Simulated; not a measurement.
# N₂H (doublet): PBE, BLYP, r2SCAN, B97M-V, PBE0, B3LYP, wB97M-V, B2PLYP over vertical spin and charge gaps, def2-QZVPP

Aim: run N₂H (doublet) with these functionals over vertical spin and charge gaps, and hold them against the top wave-function level at the same points.

Computed with an electronic-structure code, Gaussian basis. Level: def2-QZVPP, all electrons in the functionals, frozen cores in the correlation of double hybrids and RPA.

Plan: PBE, BLYP, r2SCAN, B97M-V, PBE0, B3LYP, wB97M-V, B2PLYP, at charge 0, doublet; charge 0, quartet; charge 1, singlet; charge 1, triplet.

2 further runs of the same task are left out: 2 set aside as unsound or not needed.

### Step 1. What is computed

The geometry is a PBE0/def2-TZVP stationary point (not a proven minimum).

3 atoms, charge 0, spin multiplicity 2.

Atoms are counted from 1 here; the program's logs count them from 0.

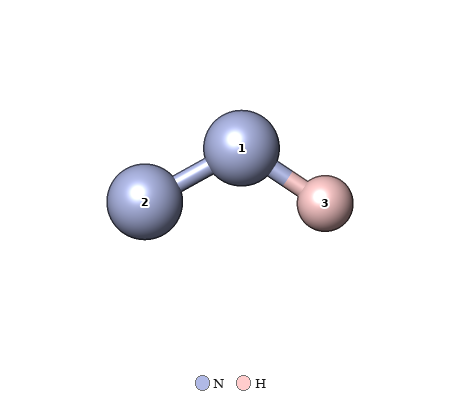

The structure; nitrogen light blue, hydrogen pink; atoms are numbered from 1 in the order of the file.

Geometry (Å):

```
N     0.00000   -0.12922    0.53063
N     0.00000    0.07842   -0.61538
H     0.00000    0.70599    1.17768
```

No dispersion term is added; B97M-V, wB97M-V hold VV10 nonlocal correlation. B3LYP takes the VWN-RPA correlation.

The geometry shown and the zero of energy belong to the point charge 0, doublet. The yardstick, UCCSD(T), and other wave-function levels (R restricted, U unrestricted, valence and pair active spaces) come from earlier runs.

### Step 2. PBE, charge 0, doublet

The input, in.yaml:

```yaml
crystal:
  periodic: [false, false, false]
  atoms:
    - {symbol: N, position_ang: [0.000000, -0.129220, 0.530635]}
    - {symbol: N, position_ang: [0.000000, 0.078417, -0.615382]}
    - {symbol: H, position_ang: [0.000000, 0.705987, 1.177680]}
basis:
  gaussian: {orbitals: "def2-QZVPP.json"}
magnetization: {spin_polarized: true, initial_magnetization: 1}
hamiltonian: {xc: {name: PBE}}
output: {orbitals: {seedname: orbitals}}
```

Started as:

```sh
$ dft run in.yaml --threads 1 --pin off --events-out ev --progress --plain --max-ram 2393MiB
```

What it wrote, shortened:

```text
Functional definition: PBE
  name "PBE"
  cite "Perdew, Burke & Ernzerhof, Phys. Rev. Lett. 77, 3865 (1996) doi:10.1103/PhysRevLett.77.3865"
  parent pbe
[...]
408 factors; their error is unknown
[...]
mean field -2992.27126581 eV, -109.9639407841 hartree, gradient 2.6e-5 eV, S^2 0.753123; 0 other end points of the search recorded, 0 dependent functions left out
reference -2992.27129649 eV, -109.9639419115 hartree; 8, 7 occupied and 136, 137 virtual orbitals, 408 factors
Total energy: -2992.27129649 eV, -109.9639419115 hartree
```

It took 3.1 s on 1 thread of Arm Neoverse N1, shared host.

From the report: ⟨S²⟩ of the determinant 0.753 (pure doublet: 0.75).

### Step 3. PBE, charge 0, quartet

Edit in.yaml of step 2 so:

```diff
@@ -8,3 +8,3 @@
   gaussian: {orbitals: "def2-QZVPP.json"}
-magnetization: {spin_polarized: true, initial_magnetization: 1}
+magnetization: {spin_polarized: true, initial_magnetization: 3}
 hamiltonian: {xc: {name: PBE}}
```

Launched as before.

What it wrote, shortened:

```text
Functional definition: PBE
  name "PBE"
  cite "Perdew, Burke & Ernzerhof, Phys. Rev. Lett. 77, 3865 (1996) doi:10.1103/PhysRevLett.77.3865"
  parent pbe
[...]
408 factors; their error is unknown
[...]
mean field -2986.14062654 eV, -109.7386439466 hartree, gradient 2.0e-5 eV, S^2 3.754860; 4 other end points of the search recorded, 0 dependent functions left out
reference -2986.14065811 eV, -109.7386451067 hartree; 9, 6 occupied and 135, 138 virtual orbitals, 408 factors
Total energy: -2986.14065811 eV, -109.7386451067 hartree
```

Run time: 7 s. Hardware: 1 thread of Arm Neoverse N1, shared host.

From the report: ⟨S²⟩ of the determinant 3.755 (pure quartet: 3.75).

From charge 0, doublet: +591.5 kJ/mol.

### Step 4. PBE, charge 1, singlet

Edit in.yaml of step 3 so:

```diff
@@ -8,3 +8,4 @@
   gaussian: {orbitals: "def2-QZVPP.json"}
-magnetization: {spin_polarized: true, initial_magnetization: 3}
+total_charge: 1
+magnetization: {spin_polarized: true, initial_magnetization: 0}
 hamiltonian: {xc: {name: PBE}}
```

The command is unchanged.

What it wrote, shortened:

```text
Functional definition: PBE
  name "PBE"
  cite "Perdew, Burke & Ernzerhof, Phys. Rev. Lett. 77, 3865 (1996) doi:10.1103/PhysRevLett.77.3865"
  parent pbe
[...]
408 factors; their error is unknown
[...]
mean field -2982.91490961 eV, -109.6201010357 hartree, gradient 2.3e-6 eV, S^2 0.000000; 0 other end points of the search recorded, 0 dependent functions left out
reference -2982.91493173 eV, -109.6201018486 hartree; 7, 7 occupied and 137, 137 virtual orbitals, 408 factors
Total energy: -2982.91493173 eV, -109.6201018486 hartree
```

Run time: 2.9 s. Hardware: 1 thread of Arm Neoverse N1, shared host.

From the report: ⟨S²⟩ of the determinant 0.000 (pure singlet: 0.00).

From charge 0, doublet: +902.8 kJ/mol.

### Step 5. PBE, charge 1, triplet

Edit in.yaml of step 4 so:

```diff
@@ -9,3 +9,3 @@
 total_charge: 1
-magnetization: {spin_polarized: true, initial_magnetization: 0}
+magnetization: {spin_polarized: true, initial_magnetization: 2}
 hamiltonian: {xc: {name: PBE}}
```

Launched as before.

What it wrote, shortened:

```text
Functional definition: PBE
  name "PBE"
  cite "Perdew, Burke & Ernzerhof, Phys. Rev. Lett. 77, 3865 (1996) doi:10.1103/PhysRevLett.77.3865"
  parent pbe
[...]
408 factors; their error is unknown
[...]
mean field -2978.11597856 eV, -109.4437435724 hartree, gradient 1.3e-5 eV, S^2 2.004710; 4 other end points of the search recorded, 0 dependent functions left out
reference -2978.11600350 eV, -109.4437444891 hartree; 8, 6 occupied and 136, 138 virtual orbitals, 408 factors
Total energy: -2978.11600350 eV, -109.4437444891 hartree
```

It took 8 s on 1 thread of Arm Neoverse N1, shared host.

From the report: ⟨S²⟩ of the determinant 2.005 (pure triplet: 2.00).

From charge 0, doublet: +1365.8 kJ/mol.

### Step 6. BLYP, charge 0, doublet

The input, in.yaml:

```yaml
crystal:
  periodic: [false, false, false]
  atoms:
    - {symbol: N, position_ang: [0.000000, -0.129220, 0.530635]}
    - {symbol: N, position_ang: [0.000000, 0.078417, -0.615382]}
    - {symbol: H, position_ang: [0.000000, 0.705987, 1.177680]}
basis:
  gaussian: {orbitals: "def2-QZVPP.json"}
magnetization: {spin_polarized: true, initial_magnetization: 1}
hamiltonian: {xc: {name: BLYP}}
```

The command is unchanged.

What it wrote, shortened:

```text
Functional definition: BLYP
  name "BLYP"
  cite "Becke, Phys. Rev. A 38, 3098 (1988) doi:10.1103/PhysRevA.38.3098"
  cite "Lee, Yang & Parr, Phys. Rev. B 37, 785 (1988) doi:10.1103/PhysRevB.37.785"
[...]
408 factors; their error is unknown
[...]
mean field -2995.17280516 eV, -110.0705703885 hartree, gradient 3.4e-5 eV, S^2 0.753183; 0 other end points of the search recorded, 0 dependent functions left out
reference -2995.17305739 eV, -110.0705796580 hartree; 8, 7 occupied and 136, 137 virtual orbitals, 408 factors
Total energy: -2995.17305739 eV, -110.0705796580 hartree
```

Run time: 3.3 s. Hardware: 1 thread of Arm Neoverse N1, shared host.

From the report: ⟨S²⟩ of the determinant 0.753 (pure doublet: 0.75).

### Step 7. BLYP, charge 0, quartet

Edit in.yaml of step 6 so:

```diff
@@ -8,3 +8,3 @@
   gaussian: {orbitals: "def2-QZVPP.json"}
-magnetization: {spin_polarized: true, initial_magnetization: 1}
+magnetization: {spin_polarized: true, initial_magnetization: 3}
 hamiltonian: {xc: {name: BLYP}}
```

Same command.

What it wrote, shortened:

```text
Functional definition: BLYP
  name "BLYP"
  cite "Becke, Phys. Rev. A 38, 3098 (1988) doi:10.1103/PhysRevA.38.3098"
  cite "Lee, Yang & Parr, Phys. Rev. B 37, 785 (1988) doi:10.1103/PhysRevB.37.785"
[...]
408 factors; their error is unknown
[...]
mean field -2988.98128179 eV, -109.8430361013 hartree, gradient 5.7e-5 eV, S^2 3.755365; 3 other end points of the search recorded, 0 dependent functions left out
reference -2988.98152856 eV, -109.8430451702 hartree; 9, 6 occupied and 135, 138 virtual orbitals, 408 factors
Total energy: -2988.98152856 eV, -109.8430451702 hartree
```

Wall time 7 s (1 thread of Arm Neoverse N1, shared host).

From the report: ⟨S²⟩ of the determinant 3.755 (pure quartet: 3.75).

From charge 0, doublet: +597.4 kJ/mol.

### Step 8. BLYP, charge 1, singlet

Edit in.yaml of step 7 so:

```diff
@@ -8,3 +8,4 @@
   gaussian: {orbitals: "def2-QZVPP.json"}
-magnetization: {spin_polarized: true, initial_magnetization: 3}
+total_charge: 1
+magnetization: {spin_polarized: true, initial_magnetization: 0}
 hamiltonian: {xc: {name: BLYP}}
```

Same command.

What it wrote, shortened:

```text
Functional definition: BLYP
  name "BLYP"
  cite "Becke, Phys. Rev. A 38, 3098 (1988) doi:10.1103/PhysRevA.38.3098"
  cite "Lee, Yang & Parr, Phys. Rev. B 37, 785 (1988) doi:10.1103/PhysRevB.37.785"
[...]
408 factors; their error is unknown
[...]
mean field -2985.87024288 eV, -109.7287075303 hartree, gradient 9.6e-6 eV, S^2 0.000000; 0 other end points of the search recorded, 0 dependent functions left out
reference -2985.87044056 eV, -109.7287147951 hartree; 7, 7 occupied and 137, 137 virtual orbitals, 408 factors
Total energy: -2985.87044056 eV, -109.7287147951 hartree
```

Run time: 3.4 s. Hardware: 1 thread of Arm Neoverse N1, shared host.

From the report: ⟨S²⟩ of the determinant 0.000 (pure singlet: 0.00).

From charge 0, doublet: +897.6 kJ/mol.

### Step 9. BLYP, charge 1, triplet

Edit in.yaml of step 8 so:

```diff
@@ -9,3 +9,3 @@
 total_charge: 1
-magnetization: {spin_polarized: true, initial_magnetization: 0}
+magnetization: {spin_polarized: true, initial_magnetization: 2}
 hamiltonian: {xc: {name: BLYP}}
```

Same command.

What it wrote, shortened:

```text
Functional definition: BLYP
  name "BLYP"
  cite "Becke, Phys. Rev. A 38, 3098 (1988) doi:10.1103/PhysRevA.38.3098"
  cite "Lee, Yang & Parr, Phys. Rev. B 37, 785 (1988) doi:10.1103/PhysRevB.37.785"
[...]
408 factors; their error is unknown
[...]
mean field -2981.05597372 eV, -109.5517864020 hartree, gradient 1.5e-5 eV, S^2 2.004236; 4 other end points of the search recorded, 0 dependent functions left out
reference -2981.05617666 eV, -109.5517938597 hartree; 8, 6 occupied and 136, 138 virtual orbitals, 408 factors
Total energy: -2981.05617666 eV, -109.5517938597 hartree
```

It took 9.5 s on 1 thread of Arm Neoverse N1, shared host.

From the report: ⟨S²⟩ of the determinant 2.004 (pure triplet: 2.00).

From charge 0, doublet: +1362.1 kJ/mol.

### Step 10. r2SCAN, charge 0, doublet

Edit in.yaml of step 9 so:

```diff
@@ -8,4 +8,3 @@
   gaussian: {orbitals: "def2-QZVPP.json"}
-total_charge: 1
-magnetization: {spin_polarized: true, initial_magnetization: 2}
-hamiltonian: {xc: {name: BLYP}}
+magnetization: {spin_polarized: true, initial_magnetization: 1}
+hamiltonian: {xc: {name: r2SCAN}}
```

Same command.

What it wrote, shortened:

```text
Functional definition: r2SCAN
  name "r2SCAN"
  cite "Furness, Kaplan, Ning, Perdew & Sun, J. Phys. Chem. Lett. 11, 8208 (2020) doi:10.1021/acs.jpclett.0c02405"
  cite "Furness, Kaplan, Ning, Perdew & Sun, J. Phys. Chem. Lett. 11, 9248 (2020) doi:10.1021/acs.jpclett.0c03077"
  parent r2scan
[...]
408 factors; their error is unknown
[...]
mean field -2993.92732883 eV, -110.0247999775 hartree, gradient 7.2e-5 eV, S^2 0.756419; 0 other end points of the search recorded, 0 dependent functions left out
reference -2993.92733877 eV, -110.0248003429 hartree; 8, 7 occupied and 136, 137 virtual orbitals, 408 factors
Total energy: -2993.92733877 eV, -110.0248003429 hartree
```

Run time: 6.5 s. Hardware: 1 thread of Arm Neoverse N1, shared host.

From the report: ⟨S²⟩ of the determinant 0.756 (pure doublet: 0.75).

### Step 11. r2SCAN, charge 0, quartet

Edit in.yaml of step 10 so:

```diff
@@ -8,3 +8,3 @@
   gaussian: {orbitals: "def2-QZVPP.json"}
-magnetization: {spin_polarized: true, initial_magnetization: 1}
+magnetization: {spin_polarized: true, initial_magnetization: 3}
 hamiltonian: {xc: {name: r2SCAN}}
```

Launched as before.

What it wrote, shortened:

```text
Functional definition: r2SCAN
  name "r2SCAN"
  cite "Furness, Kaplan, Ning, Perdew & Sun, J. Phys. Chem. Lett. 11, 8208 (2020) doi:10.1021/acs.jpclett.0c02405"
  cite "Furness, Kaplan, Ning, Perdew & Sun, J. Phys. Chem. Lett. 11, 9248 (2020) doi:10.1021/acs.jpclett.0c03077"
  parent r2scan
[...]
408 factors; their error is unknown
[...]
mean field -2988.00914795 eV, -109.8073108419 hartree, gradient 1.3e-5 eV, S^2 3.760155; 4 other end points of the search recorded, 0 dependent functions left out
reference -2988.00915772 eV, -109.8073112007 hartree; 9, 6 occupied and 135, 138 virtual orbitals, 408 factors
Total energy: -2988.00915772 eV, -109.8073112007 hartree
```

Wall time 21 s (1 thread of Arm Neoverse N1, shared host).

From the report: ⟨S²⟩ of the determinant 3.760 (pure quartet: 3.75).

From charge 0, doublet: +571.0 kJ/mol.

### Step 12. r2SCAN, charge 1, singlet

Edit in.yaml of step 11 so:

```diff
@@ -8,3 +8,4 @@
   gaussian: {orbitals: "def2-QZVPP.json"}
-magnetization: {spin_polarized: true, initial_magnetization: 3}
+total_charge: 1
+magnetization: {spin_polarized: true, initial_magnetization: 0}
 hamiltonian: {xc: {name: r2SCAN}}
```

The command is unchanged.

What it wrote, shortened:

```text
Functional definition: r2SCAN
  name "r2SCAN"
  cite "Furness, Kaplan, Ning, Perdew & Sun, J. Phys. Chem. Lett. 11, 8208 (2020) doi:10.1021/acs.jpclett.0c02405"
  cite "Furness, Kaplan, Ning, Perdew & Sun, J. Phys. Chem. Lett. 11, 9248 (2020) doi:10.1021/acs.jpclett.0c03077"
  parent r2scan
[...]
408 factors; their error is unknown
[...]
mean field -2984.38390478 eV, -109.6740856127 hartree, gradient 4.4e-5 eV, S^2 0.000000; 0 other end points of the search recorded, 0 dependent functions left out
reference -2984.38391169 eV, -109.6740858666 hartree; 7, 7 occupied and 137, 137 virtual orbitals, 408 factors
Total energy: -2984.38391169 eV, -109.6740858666 hartree
```

Wall time 5.5 s (1 thread of Arm Neoverse N1, shared host).

From the report: ⟨S²⟩ of the determinant 0.000 (pure singlet: 0.00).

From charge 0, doublet: +920.8 kJ/mol.

### Step 13. r2SCAN, charge 1, triplet

Edit in.yaml of step 12 so:

```diff
@@ -9,3 +9,3 @@
 total_charge: 1
-magnetization: {spin_polarized: true, initial_magnetization: 0}
+magnetization: {spin_polarized: true, initial_magnetization: 2}
 hamiltonian: {xc: {name: r2SCAN}}
```

Launched as before.

What it wrote, shortened:

```text
Functional definition: r2SCAN
  name "r2SCAN"
  cite "Furness, Kaplan, Ning, Perdew & Sun, J. Phys. Chem. Lett. 11, 8208 (2020) doi:10.1021/acs.jpclett.0c02405"
  cite "Furness, Kaplan, Ning, Perdew & Sun, J. Phys. Chem. Lett. 11, 9248 (2020) doi:10.1021/acs.jpclett.0c03077"
  parent r2scan
[...]
408 factors; their error is unknown
[...]
mean field -2979.84071559 eV, -109.5071264892 hartree, gradient 1.1e-5 eV, S^2 2.007891; 3 other end points of the search recorded, 0 dependent functions left out
reference -2979.84072317 eV, -109.5071267678 hartree; 8, 6 occupied and 136, 138 virtual orbitals, 408 factors
Total energy: -2979.84072317 eV, -109.5071267678 hartree
```

Wall time 10 s (1 thread of Arm Neoverse N1, shared host).

From the report: ⟨S²⟩ of the determinant 2.008 (pure triplet: 2.00).

From charge 0, doublet: +1359.2 kJ/mol.

[end of part 1 of 3]
